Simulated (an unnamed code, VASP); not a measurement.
# NdSbTe in two plane-wave programs, part 2 of 3

Wanted: the spread between two codes on one cell, functional and k mesh.

VASP 6.6.1 and the unnamed code.

So far. Step 2 (VASP: single point, PBEsol): The run ends at a pressure of -3.04 GPa, with forces up to 0.22 eV/Å.

In doubt: a part-filled 4f shell, where there is one, can sit in one of many states, so energies may not be the lowest and differences between runs may mislead; derivatives with an open 4f shell can jump between states, which bears on forces and vibrations.

## Step 3: unnamed code: single point, PBEsol

Level of this step: the unnamed code beside VASP: Kohn-Sham DFT, plane waves, PBEsol (unnamed code).

The unnamed code runs on its default PAW (the set named soft_2) files.

The same cell, functional, mesh and smearing now go to the unnamed code, which takes its cutoff from its data sets.

input.yaml reads:

```yaml
crystal:
  lattice:
    - [4.34256079, 0.0, 0.0]
    - [0.0, 4.34256079, 0.0]
    - [0.0, 0.0, 9.59876622]
  atoms:
    - { symbol: Nd, position: [0.5, 0.0, 0.27472125], spin: 3.0 }
    - { symbol: Nd, position: [0.0, 0.5, 0.72527875], spin: -3.0 }
    - { symbol: Te, position: [0.5, 0.0, 0.62468973] }
    - { symbol: Te, position: [0.0, 0.5, 0.37531027] }
    - { symbol: Sb, position: [0.5, 0.5, 0.0] }
    - { symbol: Sb, position: [0.0, 0.0, 0.0] }
hamiltonian:
  xc: pbesol
  pseudopotentials: { kind: paw }
magnetization:
  spin_polarized: true
kpoints:
  mp_grid: { grid: [6, 6, 2] }
scf:
  occupations: { method: gaussian, width: 0.05 }
  n_extra_bands: 10
output:
  forces: true
  stress: true
  eigenvalues: true
```

Run with:

```bash
$ dft run input.yaml --threads 4 --pin off --max-ram 9216MiB --backend cpu --events-out ev --progress --plain --runs-dir out
```

Numbers of over 12 decimals in the logs are rounded to 6 here.

The log of the run:

```text
Warning: where an SCF of this run starts from atoms to list the orders of its open shells, Nd (site 0, from 0) starts with 3.13 μB on its 4f shell, in the place of the 3.00 μB that the deck gives it: an open f shell starts with all that it can hold by Hund's first rule. To start from spheres of the given moment, type scf.initial_density.shell_occupations: []
Warning: where an SCF of this run starts from atoms to list the orders of its open shells, Nd (site 1, from 0) starts with -3.13 μB on its 4f shell, in the place of the -3.00 μB that the deck gives it: an open f shell starts with all that it can hold by Hund's first rule. To start from spheres of the given moment, type scf.initial_density.shell_occupations: []
scf.n_extra_bands = 10 over 45 filled bands (N_el = 90.0): the run solves 55 bands
Engine: dft, aarch64-unknown-linux-gnu
Pseudopotentials: kind: paw
Pseudopotential: Nd, paw, valence charge 14, recommended cutoff 420 eV (normal), Nd.paw
Pseudopotential: Te, paw, valence charge 16, recommended cutoff 420 eV (normal), Te.paw
Pseudopotential: Sb, paw, valence charge 15, recommended cutoff 420 eV (normal), Sb.paw
Functional definition: PBEsol
  exchange = pbesol_x
  correlation = pbesol_c
Crystal: 6 atoms, lattice volume = 181.012 Å³
Basis set: ecut = 420 eV, 3529 PW (Γ), exchange–correlation on 60×60×144 points (8 copies of the dense FFT grid, shifted against one another)
Bands: 55, of which v1, the nominal top of the filled ones, is band 45 counted from 1 (44 counted from 0)
Symmetry: 8 space group operations
Space group: P4mm (ITA 99), of the structure as read, at distance tolerance 5.7e-5 Å
Magnetic group: BNS 129.413 (UNI 1073), of the structure as read, at distance tolerance 5.7e-5 Å
k-points: 20 of 72
Non-local potential: Nd, projectors of the file, l = 0: 3, l = 1: 2, l = 2: 2, l = 3: 3
Non-local potential: Te, projectors of the file, l = 0: 2, l = 1: 2, l = 2: 2, l = 3: 2
Non-local potential: Sb, projectors of the file, l = 0: 2, l = 1: 2, l = 2: 2, l = 3: 2
PAW form: soft (Blöchl's): semilocal exchange-correlation on the pseudo side does not see the compensation charge
PAW frozen core: Nd, regenerated for the run's functional, and the local potential with it (the file was generated under x = pbe(κ = 0.804, μ = 0.219515), c = pbe(β = 0.066725))
PAW frozen core: Te, regenerated for the run's functional, and the local potential with it (the file was generated under x = pbe(κ = 0.804, μ = 0.219515), c = pbe(β = 0.066725))
PAW frozen core: Sb, regenerated for the run's functional, and the local potential with it (the file was generated under x = pbe(κ = 0.804, μ = 0.219515), c = pbe(β = 0.066725))
PAW one-centre angular grid: Nd, 590 points (default); XC on 64 Gauss nodes
PAW one-centre angular grid: Te, 590 points (default); XC on 64 Gauss nodes
PAW one-centre angular grid: Sb, 590 points (default); XC on 64 Gauss nodes
Initial density: superposition of atomic densities (chi_scale 0.1, normalization cell, long waves kept (reshape's long-wave potential 0.12 eV rms))
Starting moments: Σ|m| = 6 μB on 2 of 6 sites
Starting magnetic order: antiferromagnet; an inversion exchanges its spin sublattices: spin-degenerate at every k-point
Initial wavefunctions: pseudopotential atomic-orbital guess
Functional: x = pbesol(κ = 0.804, μ = 0.123457), c = pbesol(β = 0.046)
SCF iter   1: F=—  HF=-41111.446433 eV  |F-HF|=—  |Δ(HF+E_count)|=         —  Δρ=5.01e-2 (↑5.01e-2 ↓5.01e-2)  dr2=2.31e1  dr2_m=2.47e0  M=-0.000 μB ∫|m|=7.122 μB  β_m=0.30  ethr=3.10e-3  ⟨swp⟩=6.5  Hψ=7724  notcnv=0
Mixer restart at iter 1: flushing history
preconditioner: auto → Kerker (q_TF=auto, 2.428 Å⁻¹)  [metal: Δε(μ)=0.008 eV  Ē_g=7.531 eV  σ=0.050 eV  W_gap=0.09  n_scr=38 (ndim 8)  ℏωp=18.7 eV  f_vac=0.000  D(μ)=9.54/eV (n_scr^D=84)]
spin=Collinear: Kerker preconditioning applied to the charge; magnetization (m = ρ↑ − ρ↓) channel mixes plain (no charge-response kernel on spin).
SCF iter   2: F=—  HF=-41099.087610 eV  |F-HF|=—  |Δ(HF+E_count)|=    1.24e1  Δρ=2.61e-2 (↑2.61e-2 ↓2.61e-2)  dr2=5.64e0  dr2_m=8.32e-1  M=-0.000 μB ∫|m|=6.924 μB  β_m=0.37  ethr=3.10e-3  ⟨swp⟩=4.2  Hψ=5026  notcnv=0  defer=196
SCF iter   3: F=—  HF=-41097.966775 eV  |F-HF|=—  |Δ(HF+E_count)|=    1.12e0  Δρ=1.48e-2 (↑1.48e-2 ↓1.48e-2)  dr2=2.63e0  dr2_m=2.51e-1  M=-0.000 μB ∫|m|=7.017 μB  β_m=0.45  ethr=3.10e-3  ⟨swp⟩=4.2  Hψ=3300  notcnv=0  defer=118
SCF iter   4: F=—  HF=-41096.744270 eV  |F-HF|=—  |Δ(HF+E_count)|=    1.22e0  Δρ=3.36e-3 (↑3.36e-3 ↓3.36e-3)  dr2=4.60e-1  dr2_m=3.59e-3  M=0.000 μB ∫|m|=7.127 μB  β_m=0.63  ethr=2.92e-3  ⟨swp⟩=4.7  Hψ=4116  notcnv=0  defer=122
SCF iter   5: F=—  HF=-41096.623027 eV  |F-HF|=—  |Δ(HF+E_count)|=   1.21e-1  Δρ=1.82e-3 (↑1.82e-3 ↓1.82e-3)  dr2=6.21e-2  dr2_m=3.44e-3  M=0.000 μB ∫|m|=7.146 μB  β_m=0.81  ethr=5.11e-4  ⟨swp⟩=5.8  Hψ=3928  notcnv=0  defer=91
SCF iter   6: F=—  HF=-41096.620813 eV  |F-HF|=—  |Δ(HF+E_count)|=   2.21e-3  Δρ=6.13e-4 (↑5.92e-4 ↓6.13e-4)  dr2=8.27e-3  dr2_m=1.01e-4  M=0.000 μB ∫|m|=7.137 μB  β_m=0.91  ethr=6.90e-5  ⟨swp⟩=3.1  Hψ=2951  notcnv=0  defer=88
SCF iter   7: F=—  HF=-41096.619982 eV  |F-HF|=—  |Δ(HF+E_count)|=         —  Δρ=1.28e-2 (↑1.28e-2 ↓1.28e-2)  dr2=7.82e-2  dr2_m=1.37e-1  M=-0.000 μB ∫|m|=7.027 μB  β_m=0.91  ethr=9.19e-6  ⟨swp⟩=2.6  Hψ=3204  notcnv=0  defer=80
Mixer restart at iter 7: flushing history
iteration 7: the lowest order of the open f orbitals that was found in this iteration's bands is taken; the next order that was found lies 215 meV over it there
SCF iter   8: F=—  HF=-41097.250272 eV  |F-HF|=—  |Δ(HF+E_count)|=         —  Δρ=4.40e-3 (↑4.17e-3 ↓4.40e-3)  dr2=7.45e-2  dr2_m=1.57e-2  M=0.003 μB ∫|m|=6.842 μB  β_m=0.91  ethr=9.19e-6  ⟨swp⟩=6.0  Hψ=6364  notcnv=0  defer=90
[...]
SCF iter  17: F=—  HF=-41097.253485 eV  |F-HF|=—  |Δ(HF+E_count)|=   1.82e-8  Δρ=2.85e-6 (↑2.85e-6 ↓2.15e-6)  dr2=9.08e-8  dr2_m=2.38e-9  M=0.000 μB ∫|m|=6.882 μB  β_m=0.82  ethr=3.20e-10  ⟨swp⟩=2.0  Hψ=4007  notcnv=0  defer=199
SCF iter  18: F=-41097.253485 eV  HF=-41097.253485 eV  |F-HF|=2.92e-8  |Δ(HF+E_count)|=   1.14e-8  Δρ=2.03e-6 (↑2.03e-6 ↓1.27e-6)  dr2=3.13e-8  dr2_m=1.81e-9  M=0.000 μB ∫|m|=6.882 μB  ethr=1.01e-10  ⟨swp⟩=14.8  Hψ=12251  notcnv=0
SCF 1 converged in 18 iterations: F = -41097.253485 eV  dr2 = 3.13e-8
  greatest PAW one-centre occupation: 0.998 electrons in one spin orbital (limit 2), on the Te atom at site 3 (counted from 0), in its partial waves of l = 2
Symmetry: 4 space group operations
k-points: 26 of 72
Initial density: read from a saved state, or passed on in memory by an earlier SCF of this step, an earlier step, the calling program or the single point that the run made first
Starting moments: Σ|m| = 6 μB on 2 of 6 sites; this step starts from the density that it was given
Initial wavefunctions: those read from a saved state, or passed on in memory by an earlier step or the calling program
iter 1 solved again at ethr=3.48e-11 eV; its pass at ethr=1.11e-6 eV (dr2=3.13e-8 eV) is discarded
SCF iter   1: F=—  HF=-41097.253485 eV  |F-HF|=—  |Δ(HF+E_count)|=         —  Δρ=2.03e-6 (↑2.03e-6 ↓1.27e-6)  dr2=3.13e-8  dr2_m=1.81e-9  M=0.000 μB ∫|m|=6.882 μB  ethr=3.48e-11  ⟨swp⟩=1.0  Hψ=14738  notcnv=0
preconditioner: auto → Kerker (q_TF=auto, 2.428 Å⁻¹)  [metal: Δε(μ)=0.026 eV  Ē_g=8.444 eV  σ=0.050 eV  W_gap=0.28  n_scr=38 (ndim 8)  ℏωp=18.7 eV  f_vac=0.000  D(μ)=2.42/eV (n_scr^D=8)]
spin=Collinear: Kerker preconditioning applied to the charge; magnetization (m = ρ↑ − ρ↓) channel mixes plain (no charge-response kernel on spin).
SCF iter   2: F=—  HF=-41097.253737 eV  |F-HF|=—  |Δ(HF+E_count)|=   2.52e-4  Δρ=2.17e-4 (↑1.92e-4 ↓2.17e-4)  dr2=3.57e-4  dr2_m=2.97e-5  M=0.002 μB ∫|m|=6.878 μB  ethr=1.11e-6  ⟨swp⟩=1.3  Hψ=12359  notcnv=0
SCF iter   3: F=—  HF=-41097.253687 eV  |F-HF|=—  |Δ(HF+E_count)|=   5.01e-5  Δρ=7.40e-5 (↑4.94e-5 ↓7.40e-5)  dr2=1.76e-5  dr2_m=2.99e-6  M=0.000 μB ∫|m|=6.878 μB  ethr=5.69e-7  ⟨swp⟩=1.0  Hψ=6117  notcnv=0
SCF iter   4: F=—  HF=-41097.253694 eV  |F-HF|=—  |Δ(HF+E_count)|=   6.56e-6  Δρ=2.08e-5 (↑4.20e-6 ↓2.08e-5)  dr2=2.07e-6  dr2_m=1.86e-7  M=0.000 μB ∫|m|=6.878 μB  ethr=3.54e-8  ⟨swp⟩=1.3  Hψ=6078  notcnv=0
SCF iter   5: F=—  HF=-41097.253694 eV  |F-HF|=—  |Δ(HF+E_count)|=   8.46e-8  Δρ=4.60e-6 (↑4.60e-6 ↓2.37e-6)  dr2=1.44e-7  dr2_m=1.05e-8  M=-0.000 μB ∫|m|=6.878 μB  ethr=3.09e-9  ⟨swp⟩=1.4  Hψ=6118  notcnv=0
SCF iter   6: F=-41097.253694 eV  HF=-41097.253694 eV  |F-HF|=1.20e-8  |Δ(HF+E_count)|=   8.11e-9  Δρ=1.50e-6 (↑1.50e-6 ↓1.17e-6)  dr2=1.25e-8  dr2_m=1.40e-9  M=0.000 μB ∫|m|=6.878 μB  ethr=1.11e-10  ⟨swp⟩=1.9  Hψ=6624  notcnv=0
SCF iter   7: F=-41097.253694 eV  HF=-41097.253694 eV  |F-HF|=1.19e-8  |Δ(HF+E_count)|=  1.24e-10  Δρ=1.51e-6 (↑1.51e-6 ↓1.17e-6)  dr2=1.25e-8  dr2_m=1.42e-9  M=0.000 μB ∫|m|=6.878 μB  ethr=1.39e-11  ⟨swp⟩=1.9  Hψ=8764  notcnv=0
SCF 2 converged in 7 iterations: F = -41097.253694 eV  dr2 = 1.25e-8
an SCF along what the orbitals of the run's state read of its open shells (or to have them read: on a GPU, or by another smearing), with 4 of the crystal's symmetry operations given up (26 k-points in place of 20), reached no lower state that the run goes on to. This is no proof of a minimum
SCF converged after 18 iterations
Magnetization: 0.0000 μB (45.0000 up, 45.0000 down)
Absolute magnetization: 6.8836 μB (∫|ρ↑−ρ↓|, with the PAW one-centre terms)
Spin contamination: 3.2668 ħ² per cell (⟨S²⟩ above its minimum at these occupations)
Per-site moments (μB) at R_I (Å): [(3.228671, 1.327787), (-3.228656, 1.327787), (0.046865, 1.327787), (-0.046867, 1.327787), (-2.9598478243444163e-7, 1.266645), (-2.9598478258164494e-7, 1.266645)]
Free energy (F): -41097.253485 eV
Harris-Foulkes:  -41097.253485 eV  (|F-HF|=2.92e-8)
Internal energy: -41097.250458 eV  (E = F + TS)
E sigma→0 (E₀):  -41097.251972 eV
Entropy (-TS):   -0.003028 eV (-0.505 meV/atom)
Fermi energy:    10.675738 eV
--- Per-component energies (eV) ---
  E_band       = -799.972565
  E_kinetic    = 1492.353582
  E_local      = -6823.573129  (includes V_loc(G=0)·N_el)
  E_nonlocal   = 220.009943
  E_hartree    = 3504.230708
  E_xc         = -966.919992
  E_vxc        = -884.759909  (∫ρ·V_xc dr)
  E_paw        = -29593.124436  (= ΣΔE_a)
  E_vpaw       = -1812.459411  (= ΣTr[D̂ρ^β])
  E_aug_tail   = -0.000384  (compensation charges beyond the density's cutoff)
  E_ewald      = -8932.376458
  E_core_change = 2.149709  (= ΣΔE_core)
  E_smearing   = -0.003028  (= −TS)
  E_closure    = -0.000000  (closes the sum)
  Σ components = -41097.253485   (vs F -41097.253485, Δ=0.00e0)
--- Forces (eV/Å), atoms counted from 1 ---
  atom   1  Nd    -0.00000000     0.00000000     0.17554427
  atom   2  Nd     0.00000000     0.00000000    -0.17553250
  atom   3  Te    -0.00000000     0.00000000     0.21855743
  atom   4  Te    -0.00000000     0.00000000    -0.21855924
  atom   5  Sb     0.00000000     0.00000000    -0.00000308
  atom   6  Sb     0.00000000     0.00000000    -0.00000308
  max |Σ_I F_I| component: 3.80e-6 eV/Å
--- Stress (GPa, compression-positive) ---
       -2.715190       0.000000       0.000000
        0.000000      -2.715190       0.000000
        0.000000       0.000000      -3.637077
  P = ⅓ Tr σ = -3.0225 GPa (-30.225 kbar)
--- Band table (eV; the first three rows and the last of 40) ---
  k-point 0 ↑: bands = [... 41 lower, 10.3541, 10.4817, 10.4817, 10.6670, 11.0187, 11.0586, 11.2186, 11.2186, ... 6 higher]
  k-point 1 ↑: bands = [... 41 lower, 10.2204, 10.3541, 10.4808, 10.4808, 10.9322, 11.0973, 11.2166, 11.2166, ... 6 higher]
  k-point 2 ↑: bands = [... 41 lower, 10.3759, 10.4147, 10.4591, 10.6929, 10.9216, 11.0778, 11.1026, 11.3691, ... 6 higher]
  k-point 19 ↓: bands = [... 41 lower, 9.3845, 10.3411, 10.3411, 10.3646, 10.9364, 10.9364, 10.9546, 11.2276, ... 6 higher]
```

It took 69 s on 4 threads of Arm Neoverse V2, shared host; peak memory 1.5 GiB.

The run ends at a pressure of -3.02 GPa, with forces up to 0.22 eV/Å.

## Step 4: Differences

Known differences besides the PAW data sets themselves: the data sets hold 90 valence electrons in the unnamed code (default PAW (the set named soft_2) files) and 50 in VASP; the cutoff is 420 eV in the unnamed code and 440 eV in VASP; the unnamed code makes its cores anew for this functional, VASP keeps those of its PBE data sets; VASP leaves aspherical gradient terms in its spheres out (LASPH is not set), the unnamed code keeps them; site moments are counted in spheres of each program's own size. Total energies have different zeros and are not compared.

Both answers:

```csv
quantity,unnamed code,VASP,difference
pressure (GPa),-3.02,-3.04,+0.02
moment on Nd1 (μB),3.23,3.04,+0.19
moment on Nd2 (μB),-3.23,-3.04,-0.19
```

Forces (eV/Å; atoms numbered as in POSCAR):

```csv
atom,"unnamed code x, y, z","VASP x, y, z"
Nd1,"0.000, 0.000, 0.176","0.000, 0.000, 0.186"
Nd2,"0.000, 0.000, -0.176","0.000, 0.000, -0.186"
Te3,"0.000, 0.000, 0.219","0.000, 0.000, 0.218"
Te4,"0.000, 0.000, -0.219","0.000, 0.000, -0.218"
Sb5,"0.000, 0.000, 0.000","0.000, 0.000, 0.000"
Sb6,"0.000, 0.000, 0.000","0.000, 0.000, 0.000"
```

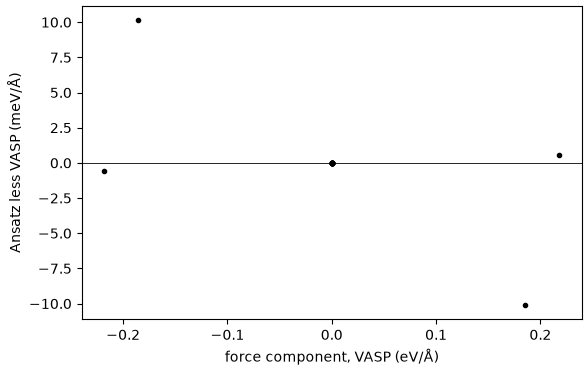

Difference of the force components against their size.

The forces differ by 3.4 meV/Å r.m.s., which is 3.5 % of the r.m.s. force of 0.10 eV/Å (both taken over all components). The unnamed code's pressure holds a Pulay correction of 0.04 GPa; VASP's holds none.

## Step 5: unnamed code: single point, LDA

With cell and atoms fixed, the geometry can't cause a difference; cores, projectors, grids and the points listed under the comparison can.

input.yaml, as its differences from that of step 3:

```diff
@@ -13,3 +13,3 @@
 hamiltonian:
-  xc: pbesol
+  xc: lda
   pseudopotentials: { kind: paw }
@@ -18,5 +18,5 @@
 kpoints:
-  mp_grid: { grid: [6, 6, 2] }
+  mp_grid: { grid: [8, 8, 4] }
 scf:
-  occupations: { method: gaussian, width: 0.05 }
+  occupations: { method: methfessel_paxton, width: 0.15 }
   n_extra_bands: 10
```

The log of the run:

```text
[...]
Crystal: 6 atoms, lattice volume = 181.012 Å³
Basis set: ecut = 420 eV, 3529 PW (Γ)
Bands: 55, of which v1, the nominal top of the filled ones, is band 45 counted from 1 (44 counted from 0)
Symmetry: 8 space group operations
[...]
k-points: 45 of 256 (time reversal used)
[...]
k-point 1 ↑: bands = [... 41 lower, 10.0566, 10.3811, 10.4780, 10.4780, 10.7008, 10.7618, 11.0050, 11.0050, ... 6 higher]
  k-point 2 ↑: bands = [... 41 lower, 10.0633, 10.3811, 10.4753, 10.4753, 10.6811, 10.7644, 11.0043, 11.0043, ... 6 higher]
  k-point 44 ↓: bands = [... 41 lower, 9.2391, 10.3755, 10.3755, 10.3879, 10.6901, 10.6901, 10.6976, 10.8739, ... 6 higher]
[key lines of the parts left out:]
SCF converged after 32 iterations
Magnetization: -0.0000 μB (45.0000 up, 45.0000 down)
Free energy (F): -40620.174797 eV
Fermi energy:    10.566150 eV
P = ⅓ Tr σ = -4.6068 GPa (-46.068 kbar)
```

Wall time 64 s (4 threads); peak memory 0.94 GiB; 4.2 min of CPU time.

The run ends at a pressure of -4.61 GPa, with forces up to 0.23 eV/Å.

## Step 6: VASP: single point, LDA

The same cell, functional (in two slightly different forms), mesh and smearing now go to VASP, with its own data sets and cutoff.

INCAR reads:

```
SYSTEM = NdSbTe
PREC = Accurate
ENCUT = 410
EDIFF = 1E-06
NELM = 150
ISMEAR = 1
SIGMA = 0.15
LREAL = .FALSE.
ALGO = Normal
GGA = CA
NBANDS = 34
ISPIN = 2
MAGMOM = 3 -3 0 0 0 0
LMAXMIX = 6
AMIX = 0.2
BMIX = 1E-04
AMIX_MAG = 0.8
BMIX_MAG = 1E-04
LORBIT = 11
LWAVE = .FALSE.
LCHARG = .FALSE.
KPAR = 4
```

POSCAR reads:

```
NdSbTe
1.0
    4.3425607900      0.0000000000      0.0000000000
    0.0000000000      4.3425607900      0.0000000000
    0.0000000000      0.0000000000      9.5987662200
Nd Te Sb
2 2 2
Direct
    0.5000000000      0.0000000000      0.2747212500
    0.0000000000      0.5000000000      0.7252787500
    0.5000000000      0.0000000000      0.6246897300
    0.0000000000      0.5000000000      0.3753102700
    0.5000000000      0.5000000000      0.0000000000
    0.0000000000      0.0000000000      0.0000000000
```

KPOINTS reads:

```
Automatic mesh
0
Gamma
8 8 4
0 0 0
```

PAW data sets: Nd, Te and Sb (PBE family, release 64).

Run with:

```bash
$ mpirun -np 4 vasp_std
```

The log of the run:

```text
[banner, memory and clock lines left out]
running    4 mpi-ranks, on    1 nodes
[...]
[... a notice as in an earlier step ...]

 LDA part: xc-table for (Slater(with rela. corr.)+CA(PZ))
 , standard interpolation
 POSCAR, INCAR and KPOINTS ok, starting setup
[...]
entering main loop
       N       E                     dE             d eps       ncg     rms          rms(c)
DAV:   1     0.522427764250E+03    0.52243E+03   -0.14631E+04  6344   0.218E+03
DAV:   2     0.782279237587E+02   -0.44420E+03   -0.42980E+03  7948   0.401E+02
DAV:   3    -0.225642943273E+02   -0.10079E+03   -0.94948E+02 10586   0.237E+02
DAV:   4    -0.359752461832E+02   -0.13411E+02   -0.12696E+02 11876   0.989E+01
[...]
DAV:  23    -0.376468882282E+02    0.34281E-05   -0.61040E-06  8398   0.229E-02    0.510E-02
DAV:  24    -0.376468802990E+02    0.79292E-05   -0.86676E-06  8078   0.630E-02    0.138E-02
DAV:  25    -0.376468797233E+02    0.57570E-06   -0.12568E-06  5430   0.238E-02
   1 F= -.37646880E+02 E0= -.37663388E+02  d E =0.495244E-01  mag=     0.0000
```

Parts of OUTCAR (step 6):

```text
  Total       -4.6876695     -4.6876695     -5.6855513      0.0000000      0.0000000     -0.0000000
  in kB      -41.4916153    -41.4916153    -50.3240909      0.0000000      0.0000000     -0.0000000
  external PRESSURE =     -44.4357739 kB  Pullay stress =       0.0000000 kB

 POSITION                                       TOTAL-FORCE (eV/Angst)
 -----------------------------------------------------------------------------------
      2.17128      0.00000      2.63699         0.000000      0.000000      0.177585
      0.00000      2.17128      6.96178        -0.000000      0.000000     -0.177585
      2.17128      0.00000      5.99625         0.000000     -0.000000      0.234514
      0.00000      2.17128      3.60252         0.000000      0.000000     -0.234514
      2.17128      2.17128      0.00000         0.000000     -0.000000      0.000000
      0.00000      0.00000      0.00000         0.000000      0.000000      0.000000
 -----------------------------------------------------------------------------------
    total drift:                                0.000000      0.000000      0.000000

  FREE ENERGIE OF THE ION-ELECTRON SYSTEM (eV)
  ---------------------------------------------------
  free  energy   TOTEN  =       -37.6468797233 eV

  energy  without entropy=      -37.6964040997  energy(sigma->0) =      -37.66338785

 magnetization (x)
# of ion       s       p       d       f       tot
--------------------------------------------------
    1       -0.006  -0.110   0.040   3.124   3.048
    2        0.006   0.110  -0.040  -3.124  -3.048
    3        0.001   0.043  -0.002   0.000   0.043
    4       -0.001  -0.043   0.002   0.000  -0.043
    5        0.000   0.000   0.000   0.000   0.000
    6        0.000   0.000   0.000   0.000   0.000
--------------------------------------------------
tot          0.000   0.000   0.000   0.000   0.000

[... 3 further parts left out ...]
[key lines of the parts left out:]
E-fermi :   5.8435
```

The run ends at a pressure of -4.44 GPa, with forces up to 0.23 eV/Å.

(Part 2 of 3 ends here.)

[Lines on the potential files, build, host, timing and source positions are cut from VASP's logs without a mark.]

[Logs are printed without paths, hosts, clocks, repeated set-up lines and the standing remarks that a program may print on its own settings, such as how far it seeks lower states.]

[Hosts, paths, dates, database ids (printed as entryN), source tags and the programs' standing remarks are cut or masked in the printed files.]
